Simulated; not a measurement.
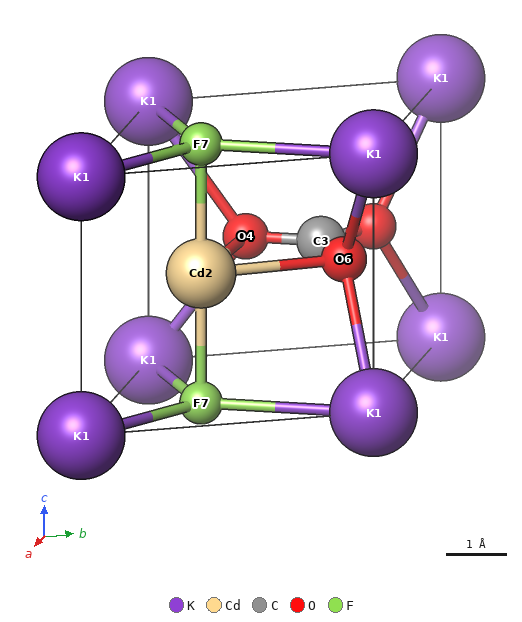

Fig. 1: The input geometry (ball-and-stick view of the cell of the calculation, seen slightly off an axis; atoms are numbered from 1 in the order of the input).

Run report: KCdCO3F, geometry relaxation (part 1 of 2)

System: KCdCO3F (7 atoms in the cell).
Method: DFT, PBE, plane waves, PAW, no spin polarisation.

The structure derives from an entry of the Crystallography Open Database. Figures and captions count atoms from 1; the log counts them from 0 in places.

The program's output:
```
Engine: dft, x86_64-unknown-linux-gnu
Pseudopotentials: kind: paw
Pseudopotential: K, paw, valence charge 9, recommended cutoff 420 eV (normal), K.paw
Pseudopotential: Cd, paw, valence charge 20, recommended cutoff 420 eV (normal), Cd.paw
Pseudopotential: C, paw, valence charge 4, recommended cutoff 420 eV (normal), C.paw
Pseudopotential: O, paw, valence charge 6, recommended cutoff 420 eV (normal), O.paw
Pseudopotential: F, paw, valence charge 7, recommended cutoff 420 eV (normal), F.paw
Functional definition: PBE
  parameter kappa = 0.804
  parameter beta = 0.06672455060314922
  exchange = pbe_x(kappa = kappa, mu = beta*pi^2/3)
  correlation = pbe_c(beta = beta)
Crystal: 7 atoms, lattice volume = 102.450 Å³
Basis set: ecut = 420 eV, 2025 PW (Γ), exchange–correlation on 72×72×60 points (8 copies of the dense FFT grid, shifted against one another)
Bands: 36, of which v1, the nominal top of the filled ones, is band 29 counted from 1 (28 counted from 0)
Symmetry: 12 space group operations
Space group: P-6m2 (ITA 187), of the structure as read, at distance tolerance 4.7e-5 Å
k-points: 9 of 36 (time reversal used)
Non-local potential: K, projectors of the file, l = 0: 3, l = 1: 2, l = 2: 2
Non-local potential: Cd, projectors of the file, l = 0: 3, l = 1: 2, l = 2: 2, l = 3: 1
Non-local potential: C, projectors of the file, l = 0: 2, l = 1: 2, l = 2: 1
Non-local potential: O, projectors of the file, l = 0: 2, l = 1: 2, l = 2: 1
Non-local potential: F, projectors of the file, l = 0: 2, l = 1: 2, l = 2: 1
PAW form: soft (Blöchl's): semilocal exchange-correlation on the pseudo side does not see the compensation charge
PAW one-centre angular grid: K, 110 points (default); XC on 64 Gauss nodes
PAW one-centre angular grid: Cd, 590 points (default); XC on 64 Gauss nodes
PAW one-centre angular grid: C, 110 points (default); XC on 64 Gauss nodes
PAW one-centre angular grid: O, 110 points (default); XC on 64 Gauss nodes
PAW one-centre angular grid: F, 110 points (default); XC on 64 Gauss nodes
Initial density: superposition of atomic densities (neutral atoms: chi_scale 0, normalization atom), corrected by the library's trained network
Initial wavefunctions: pseudopotential atomic-orbital guess
Functional: x = pbe(κ = 0.804, μ = 0.2195149727645171), c = pbe(β = 0.06672455060314922)
SCF iter   1: F=—  HF=-12555.834481 eV  |F-HF|=—  |Δ(HF+E_count)|=         —  Δρ=3.51e-3  dr2=9.99e-3  ethr=1.77e-3  ⟨swp⟩=4.8  Hψ=1107  notcnv=0  defer=45
preconditioner: auto → Resta (q_TF=auto, 2.481 Å⁻¹)  ε∞=3.6  [insulator: Δε(μ)=1.849 eV  Ē_g=16.153 eV  n_scr=26 (ndim 8)  ℏωp=25.9 eV  f_vac=0.135  ε∞_Penn≈3.6]
SCF iter   2: F=—  HF=-12555.834036 eV  |F-HF|=—  |Δ(HF+E_count)|=   4.45e-4  Δρ=1.62e-3  dr2=1.72e-3  ethr=1.72e-5  ⟨swp⟩=2.0  Hψ=630  notcnv=0  defer=45
SCF iter   3: F=—  HF=-12555.834087 eV  |F-HF|=—  |Δ(HF+E_count)|=   5.06e-5  Δρ=6.13e-4  dr2=5.96e-4  ethr=2.96e-6  ⟨swp⟩=2.0  Hψ=530  notcnv=0  defer=45
SCF iter   4: F=—  HF=-12555.834076 eV  |F-HF|=—  |Δ(HF+E_count)|=   1.08e-5  Δρ=2.09e-4  dr2=6.09e-5  ethr=1.03e-6  ⟨swp⟩=2.0  Hψ=406  notcnv=0  defer=45
SCF iter   5: F=—  HF=-12555.833855 eV  |F-HF|=—  |Δ(HF+E_count)|=   2.21e-4  Δρ=1.00e-4  dr2=7.37e-6  ethr=1.05e-7  ⟨swp⟩=2.0  Hψ=510  notcnv=0  defer=43
SCF iter   6: F=—  HF=-12555.833855 eV  |F-HF|=—  |Δ(HF+E_count)|=   7.46e-7  Δρ=4.09e-5  dr2=1.42e-6  ethr=1.27e-8  ⟨swp⟩=2.0  Hψ=521  notcnv=0  defer=43
SCF iter   7: F=—  HF=-12555.833856 eV  |F-HF|=—  |Δ(HF+E_count)|=   2.69e-7  Δρ=8.99e-6  dr2=1.01e-7  ethr=2.44e-9  ⟨swp⟩=2.0  Hψ=511  notcnv=0  defer=43
SCF iter   8: F=-12555.833856 eV  HF=-12555.833856 eV  |F-HF|=8.80e-10  |Δ(HF+E_count)|=   4.21e-8  Δρ=3.78e-6  dr2=1.56e-8  ethr=1.72e-10  ⟨swp⟩=14.8  Hψ=2528  notcnv=0
SCF 1 converged in 8 iterations: F = -12555.833856 eV  dr2 = 1.56e-8
  greatest PAW one-centre occupation: 1.000 electrons in one spin orbital (limit 2), on the Cd atom at site 1 (counted from 0), in its partial waves of l = 1
relax step   1: F+E_penalty+E_count = -12555.83385561 eV  Δ(F+E_penalty+E_count) = +0.000e0 eV  max|allowed force component| = 4.039e-3 eV/Å  Δτ_max = 0.0000 Å  P = -0.017 GPa  Ω = 102.450 Å³  (8 SCF iters, dr2 threshold 1.00e-7 eV, accepted)
Crystal: 7 atoms, lattice volume = 102.377 Å³
Initial density: handed on by an earlier stage of this run
Initial wavefunctions: those handed on with the density
iter 1 solved again at ethr=1.75e-8 eV; its pass at ethr=3.10e-3 eV (dr2=1.02e-5 eV) is discarded
SCF iter   1: F=—  HF=-12555.834347 eV  |F-HF|=—  |Δ(HF+E_count)|=         —  Δρ=1.17e-4  dr2=7.78e-6  ethr=1.75e-8  ⟨swp⟩=3.0  Hψ=1369  notcnv=0  defer=19
preconditioner: auto → Resta (q_TF=auto, 2.482 Å⁻¹)  ε∞=3.6  [insulator: Δε(μ)=1.771 eV  Ē_g=16.153 eV  n_scr=26 (ndim 8)  ℏωp=26.0 eV  f_vac=0.137  ε∞_Penn≈3.6]
SCF iter   2: F=—  HF=-12555.834080 eV  |F-HF|=—  |Δ(HF+E_count)|=   2.68e-4  Δρ=5.46e-5  dr2=1.53e-6  ethr=1.34e-8  ⟨swp⟩=2.1  Hψ=534  notcnv=0  defer=28
SCF iter   3: F=—  HF=-12555.834097 eV  |F-HF|=—  |Δ(HF+E_count)|=   1.75e-5  Δρ=1.81e-5  dr2=2.65e-7  ethr=2.64e-9  ⟨swp⟩=2.1  Hψ=439  notcnv=0  defer=19
SCF iter   4: F=—  HF=-12555.834097 eV  |F-HF|=—  |Δ(HF+E_count)|=   3.56e-8  Δρ=6.48e-6  dr2=4.72e-8  ethr=4.57e-10  ⟨swp⟩=2.0  Hψ=511  notcnv=0  defer=19
SCF iter   5: F=—  HF=-12555.834097 eV  |F-HF|=—  |Δ(HF+E_count)|=   1.14e-9  Δρ=2.43e-6  dr2=5.24e-9  ethr=8.14e-11  ⟨swp⟩=2.1  Hψ=483  notcnv=0  defer=19
SCF iter   6: F=-12555.834097 eV  HF=-12555.834097 eV  |F-HF|=1.19e-9  |Δ(HF+E_count)|=   2.73e-9  Δρ=1.68e-6  dr2=2.18e-9  ethr=3.95e-12  ⟨swp⟩=11.0  Hψ=2176  notcnv=0
SCF 2 converged in 6 iterations: F = -12555.834097 eV  dr2 = 2.18e-9
relax step   2: F+E_penalty+E_count = -12555.83409724 eV  Δ(F+E_penalty+E_count) = -2.416e-4 eV  max|allowed force component| = 2.337e-3 eV/Å  Δτ_max = 0.0006 Å  P = +0.018 GPa  Ω = 102.377 Å³  energy of the carried Pulay correction = +2.337e-4 eV  (6 SCF iters, dr2 threshold 2.29e-9 eV, accepted)
Crystal: 7 atoms, lattice volume = 102.415 Å³
iter 1 solved again at ethr=7.05e-9 eV; its pass at ethr=3.10e-3 eV (dr2=4.09e-6 eV) is discarded
SCF iter   1: F=—  HF=-12555.834217 eV  |F-HF|=—  |Δ(HF+E_count)|=         —  Δρ=4.93e-5  dr2=3.03e-6  ethr=7.05e-9  ⟨swp⟩=2.9  Hψ=1325  notcnv=0  defer=19
preconditioner: auto → Resta (q_TF=auto, 2.482 Å⁻¹)  ε∞=3.6  [insulator: Δε(μ)=1.771 eV  Ē_g=16.151 eV  n_scr=26 (ndim 8)  ℏωp=25.9 eV  f_vac=0.137  ε∞_Penn≈3.6]
SCF iter   2: F=—  HF=-12555.833979 eV  |F-HF|=—  |Δ(HF+E_count)|=   2.38e-4  Δρ=2.89e-5  dr2=5.70e-7  ethr=5.23e-9  ⟨swp⟩=2.0  Hψ=527  notcnv=0  defer=28
SCF iter   3: F=—  HF=-12555.833979 eV  |F-HF|=—  |Δ(HF+E_count)|=   1.28e-7  Δρ=1.09e-5  dr2=2.03e-7  ethr=9.83e-10  ⟨swp⟩=2.0  Hψ=475  notcnv=0  defer=28
SCF iter   4: F=—  HF=-12555.833979 eV  |F-HF|=—  |Δ(HF+E_count)|=   5.58e-8  Δρ=3.58e-6  dr2=1.77e-8  ethr=3.49e-10  ⟨swp⟩=2.0  Hψ=440  notcnv=0  defer=28
SCF iter   5: F=—  HF=-12555.833979 eV  |F-HF|=—  |Δ(HF+E_count)|=  9.64e-10  Δρ=1.82e-6  dr2=2.84e-9  ethr=3.05e-11  ⟨swp⟩=2.0  Hψ=508  notcnv=0  defer=28
SCF iter   6: F=-12555.833979 eV  HF=-12555.833979 eV  |F-HF|=2.15e-10  |Δ(HF+E_count)|=   1.52e-9  Δρ=8.39e-7  dr2=6.86e-10  ethr=4.48e-12  ⟨swp⟩=10.1  Hψ=2134  notcnv=0
SCF 3 converged in 6 iterations: F = -12555.833979 eV  dr2 = 6.86e-10
relax step   3: F+E_penalty+E_count = -12555.83397855 eV  Δ(F+E_penalty+E_count) = +1.187e-4 eV  max|allowed force component| = 8.372e-4 eV/Å  Δτ_max = 0.0001 Å  P = -0.003 GPa  Ω = 102.415 Å³  energy of the carried Pulay correction = +1.118e-4 eV  (6 SCF iters, dr2 threshold 2.60e-9 eV, accepted)
Initial wavefunctions: pseudopotential atomic-orbital guess (no wavefunctions were taken with the density)
iter 1 solved again at ethr=6.74e-8 eV; its pass at ethr=3.10e-3 eV (dr2=3.91e-5 eV) is discarded
SCF iter   1: F=—  HF=-12555.834187 eV  |F-HF|=—  |Δ(HF+E_count)|=         —  Δρ=1.39e-5  dr2=5.90e-8  ethr=6.74e-8  ⟨swp⟩=4.0  Hψ=2012  notcnv=0  defer=45
preconditioner: auto → Resta (q_TF=auto, 2.482 Å⁻¹)  ε∞=3.6  [insulator: Δε(μ)=1.771 eV  Ē_g=16.154 eV  n_scr=26 (ndim 8)  ℏωp=25.9 eV  f_vac=0.137  ε∞_Penn≈3.6]
SCF iter   2: F=—  HF=-12555.833979 eV  |F-HF|=—  |Δ(HF+E_count)|=   2.09e-4  Δρ=8.00e-6  dr2=2.72e-8  ethr=1.02e-10  ⟨swp⟩=3.0  Hψ=739  notcnv=0  defer=45
SCF iter   3: F=—  HF=-12555.833979 eV  |F-HF|=—  |Δ(HF+E_count)|=   4.19e-9  Δρ=4.49e-6  dr2=6.30e-9  ethr=4.69e-11  ⟨swp⟩=2.0  Hψ=336  notcnv=0  defer=45
SCF iter   4: F=—  HF=-12555.833979 eV  |F-HF|=—  |Δ(HF+E_count)|=   3.97e-9  Δρ=3.08e-6  dr2=2.81e-9  ethr=1.09e-11  ⟨swp⟩=1.6  Hψ=310  notcnv=0  defer=45
SCF iter   5: F=—  HF=-12555.833979 eV  |F-HF|=—  |Δ(HF+E_count)|=   2.90e-9  Δρ=1.82e-6  dr2=1.02e-9  ethr=4.84e-12  ⟨swp⟩=2.0  Hψ=371  notcnv=0  defer=45
SCF iter   6: F=—  HF=-12555.833979 eV  |F-HF|=—  |Δ(HF+E_count)|=   1.32e-9  Δρ=7.95e-7  dr2=2.01e-10  ethr=1.76e-12  ⟨swp⟩=2.0  Hψ=460  notcnv=0  defer=45
SCF iter   7: F=—  HF=-12555.833979 eV  |F-HF|=—  |Δ(HF+E_count)|=  2.06e-10  Δρ=4.91e-7  dr2=8.00e-11  ethr=1.00e-12  ⟨swp⟩=1.0  Hψ=305  notcnv=0  defer=45
SCF iter   8: F=—  HF=-12555.833979 eV  |F-HF|=—  |Δ(HF+E_count)|=  9.46e-11  Δρ=1.99e-7  dr2=1.34e-11  ethr=1.00e-12  ⟨swp⟩=1.0  Hψ=305  notcnv=0  defer=45
SCF iter   9: F=—  HF=-12555.833979 eV  |F-HF|=—  |Δ(HF+E_count)|=  1.27e-11  Δρ=1.34e-7  dr2=5.41e-12  ethr=1.00e-12  ⟨swp⟩=1.0  Hψ=305  notcnv=0  defer=45
SCF iter  10: F=-12555.833979 eV  HF=-12555.833979 eV  |F-HF|=5.46e-12  |Δ(HF+E_count)|=  9.09e-12  Δρ=9.64e-9  dr2=1.14e-13  ethr=1.00e-12  ⟨swp⟩=11.7  Hψ=1876  notcnv=0
SCF 4 converged in 10 iterations: F = -12555.833979 eV  dr2 = 1.14e-13
relax step   4: F+E_penalty+E_count = -12555.83397857 eV  Δ(F+E_penalty+E_count) = -2.597e-8 eV  max|allowed force component| = 8.563e-4 eV/Å  Δτ_max = 0.0000 Å  P = -0.005 GPa  Ω = 102.415 Å³  stress off target by 2.73e-2 GPa  SCF on the basis re-selected at this cell (its energy is not comparable with the rows above)  (10 SCF iters)
basis re-selected at this cell: Δ(F+E_penalty+E_count) = -2.597e-8 eV, ΔP = -0.002 GPa vs the last step (what re-selecting the basis moved, of the pressure what is left beyond the Pulay correction that the steps carried, after the strain that the cell walked since its last selection, with what the two solves' SCF thresholds leave and, on support functions, any second-order correction that the steps lacked; it is no measure of the basis error at this ecutwfc). This SCF's stress stands 2.73e-2 GPa from its target on what of the cell is left free (relax.cell.stress_tol is 1.00e-2 GPa) and its largest allowed force component is 8.56e-4 eV/Å (relax.f_tol is 1.00e-3 eV/Å): not within both, so this SCF does not close the relaxation
Crystal: 7 atoms, lattice volume = 102.412 Å³
iter 1 solved again at ethr=6.44e-9 eV; its pass at ethr=3.10e-3 eV (dr2=3.74e-6 eV) is discarded
SCF iter   1: F=—  HF=-12555.834218 eV  |F-HF|=—  |Δ(HF+E_count)|=         —  Δρ=6.78e-5  dr2=2.52e-6  ethr=6.44e-9  ⟨swp⟩=3.0  Hψ=1397  notcnv=0  defer=19
SCF iter   2: F=—  HF=-12555.833983 eV  |F-HF|=—  |Δ(HF+E_count)|=   2.35e-4  Δρ=3.34e-5  dr2=5.81e-7  ethr=4.35e-9  ⟨swp⟩=2.0  Hψ=537  notcnv=0  defer=29
SCF iter   3: F=—  HF=-12555.833983 eV  |F-HF|=—  |Δ(HF+E_count)|=   6.96e-8  Δρ=1.27e-5  dr2=1.84e-7  ethr=1.00e-9  ⟨swp⟩=2.0  Hψ=474  notcnv=0  defer=30
SCF iter   4: F=—  HF=-12555.833983 eV  |F-HF|=—  |Δ(HF+E_count)|=   2.70e-8  Δρ=4.30e-6  dr2=1.91e-8  ethr=3.17e-10  ⟨swp⟩=2.1  Hψ=375  notcnv=0  defer=30
SCF iter   5: F=—  HF=-12555.833983 eV  |F-HF|=—  |Δ(HF+E_count)|=  6.42e-10  Δρ=2.15e-6  dr2=3.15e-9  ethr=3.29e-11  ⟨swp⟩=2.0  Hψ=507  notcnv=0  defer=30
SCF iter   6: F=-12555.833983 eV  HF=-12555.833983 eV  |F-HF|=1.82e-11  |Δ(HF+E_count)|=  5.38e-10  Δρ=7.55e-7  dr2=4.38e-10  ethr=3.22e-12  ⟨swp⟩=10.7  Hψ=2171  notcnv=0
SCF 5 converged in 6 iterations: F = -12555.833983 eV  dr2 = 4.38e-10
relax step   5: F+E_penalty+E_count = -12555.83398274 eV  Δ(F+E_penalty+E_count) = -4.164e-6 eV  max|allowed force component| = 1.562e-3 eV/Å  Δτ_max = 0.0003 Å  P = -0.004 GPa  Ω = 102.412 Å³  energy of the carried Pulay correction = -2.006e-6 eV  (6 SCF iters, dr2 threshold 1.87e-9 eV, accepted)
Crystal: 7 atoms, lattice volume = 102.409 Å³
iter 1 solved again at ethr=1.11e-10 eV; its pass at ethr=3.10e-3 eV (dr2=6.42e-8 eV) is discarded
SCF iter   1: F=—  HF=-12555.834224 eV  |F-HF|=—  |Δ(HF+E_count)|=         —  Δρ=1.50e-5  dr2=6.94e-8  ethr=1.11e-10  ⟨swp⟩=2.9  Hψ=1298  notcnv=0  defer=1
preconditioner: auto → Resta (q_TF=auto, 2.482 Å⁻¹)  ε∞=3.6  [insulator: Δε(μ)=1.772 eV  Ē_g=16.152 eV  n_scr=26 (ndim 8)  ℏωp=25.9 eV  f_vac=0.137  ε∞_Penn≈3.6]
SCF iter   2: F=—  HF=-12555.833990 eV  |F-HF|=—  |Δ(HF+E_count)|=   2.34e-4  Δρ=7.79e-6  dr2=2.76e-8  ethr=1.11e-10  ⟨swp⟩=3.0  Hψ=710  notcnv=0  defer=10
SCF iter   3: F=—  HF=-12555.833990 eV  |F-HF|=—  |Δ(HF+E_count)|=   4.18e-9  Δρ=4.34e-6  dr2=6.86e-9  ethr=4.77e-11  ⟨swp⟩=2.0  Hψ=370  notcnv=0  defer=10
SCF iter   4: F=—  HF=-12555.833990 eV  |F-HF|=—  |Δ(HF+E_count)|=   6.20e-9  Δρ=2.00e-6  dr2=1.82e-9  ethr=1.18e-11  ⟨swp⟩=2.7  Hψ=517  notcnv=0  defer=10
SCF iter   5: F=-12555.833990 eV  HF=-12555.833990 eV  |F-HF|=3.27e-11  |Δ(HF+E_count)|=   1.07e-9  Δρ=4.12e-7  dr2=1.11e-10  ethr=1.00e-12  ⟨swp⟩=7.0  Hψ=2037  notcnv=0
SCF 6 converged in 5 iterations: F = -12555.833990 eV  dr2 = 1.11e-10
relax step   6: F+E_penalty+E_count = -12555.83398974 eV  Δ(F+E_penalty+E_count) = -7.005e-6 eV  max|allowed force component| = 1.341e-4 eV/Å  Δτ_max = 0.0000 Å  P = +0.000 GPa  Ω = 102.409 Å³  energy of the carried Pulay correction = +4.916e-6 eV  (5 SCF iters, dr2 threshold 1.53e-10 eV, accepted)
iter 1 solved again at ethr=6.73e-8 eV; its pass at ethr=3.10e-3 eV (dr2=3.90e-5 eV) is discarded
SCF iter   1: F=—  HF=-12555.834220 eV  |F-HF|=—  |Δ(HF+E_count)|=         —  Δρ=1.36e-5  dr2=5.59e-8  ethr=6.73e-8  ⟨swp⟩=4.0  Hψ=2012  notcnv=0  defer=45
preconditioner: auto → Resta (q_TF=auto, 2.482 Å⁻¹)  ε∞=3.6  [insulator: Δε(μ)=1.772 eV  Ē_g=16.155 eV  n_scr=26 (ndim 8)  ℏωp=25.9 eV  f_vac=0.137  ε∞_Penn≈3.6]
SCF iter   2: F=—  HF=-12555.833990 eV  |F-HF|=—  |Δ(HF+E_count)|=   2.30e-4  Δρ=8.20e-6  dr2=2.81e-8  ethr=9.64e-11  ⟨swp⟩=3.0  Hψ=741  notcnv=0  defer=45
SCF iter   3: F=—  HF=-12555.833990 eV  |F-HF|=—  |Δ(HF+E_count)|=   4.55e-9  Δρ=4.70e-6  dr2=6.92e-9  ethr=4.84e-11  ⟨swp⟩=2.0  Hψ=336  notcnv=0  defer=45
SCF iter   4: F=—  HF=-12555.833990 eV  |F-HF|=—  |Δ(HF+E_count)|=   3.90e-9  Δρ=3.36e-6  dr2=3.40e-9  ethr=1.19e-11  ⟨swp⟩=1.1  Hψ=306  notcnv=0  defer=45
SCF iter   5: F=—  HF=-12555.833990 eV  |F-HF|=—  |Δ(HF+E_count)|=   2.33e-9  Δρ=2.45e-6  dr2=1.83e-9  ethr=5.86e-12  ⟨swp⟩=1.2  Hψ=307  notcnv=0  defer=45
SCF iter   6: F=—  HF=-12555.833990 eV  |F-HF|=—  |Δ(HF+E_count)|=  9.15e-10  Δρ=2.01e-6  dr2=1.23e-9  ethr=3.16e-12  ⟨swp⟩=1.3  Hψ=315  notcnv=0  defer=45
SCF iter   7: F=—  HF=-12555.833990 eV  |F-HF|=—  |Δ(HF+E_count)|=   1.03e-9  Δρ=1.37e-6  dr2=5.85e-10  ethr=2.13e-12  ⟨swp⟩=1.7  Hψ=317  notcnv=0  defer=45
SCF iter   8: F=—  HF=-12555.833990 eV  |F-HF|=—  |Δ(HF+E_count)|=  4.04e-10  Δρ=9.98e-7  dr2=3.08e-10  ethr=1.01e-12  ⟨swp⟩=1.3  Hψ=308  notcnv=0  defer=45
SCF iter   9: F=—  HF=-12555.833990 eV  |F-HF|=—  |Δ(HF+E_count)|=  1.93e-10  Δρ=7.64e-7  dr2=1.79e-10  ethr=1.00e-12  ⟨swp⟩=1.0  Hψ=305  notcnv=0  defer=45
SCF iter  10: F=-12555.833990 eV  HF=-12555.833990 eV  |F-HF|=0.00e0  |Δ(HF+E_count)|=  2.69e-10  Δρ=3.37e-8  dr2=8.76e-13  ethr=1.00e-12  ⟨swp⟩=11.8  Hψ=2264  notcnv=0
SCF 7 converged in 10 iterations: F = -12555.833990 eV  dr2 = 8.76e-13
relax step   7: F+E_penalty+E_count = -12555.83398974 eV  Δ(F+E_penalty+E_count) = -2.547e-11 eV  max|allowed force component| = 1.365e-4 eV/Å  Δτ_max = 0.0000 Å  P = +0.000 GPa  Ω = 102.409 Å³  stress off target by 3.04e-3 GPa  SCF on the basis re-selected at this cell (its energy is not comparable with the rows above)  (10 SCF iters)
```

The PBE cell relaxation behind this (7 atoms in its input) took 11 s of wall time on one thread of AMD EPYC 9R45 (Zen 5), with a peak memory of 0.38 GiB. Command: `dft run input.yaml --threads 1 --pin off --max-ram 2560MiB --backend cpu --events-out ev --progress --plain --runs-dir out`. The host was shared, so the time is rough. The program was a development build.
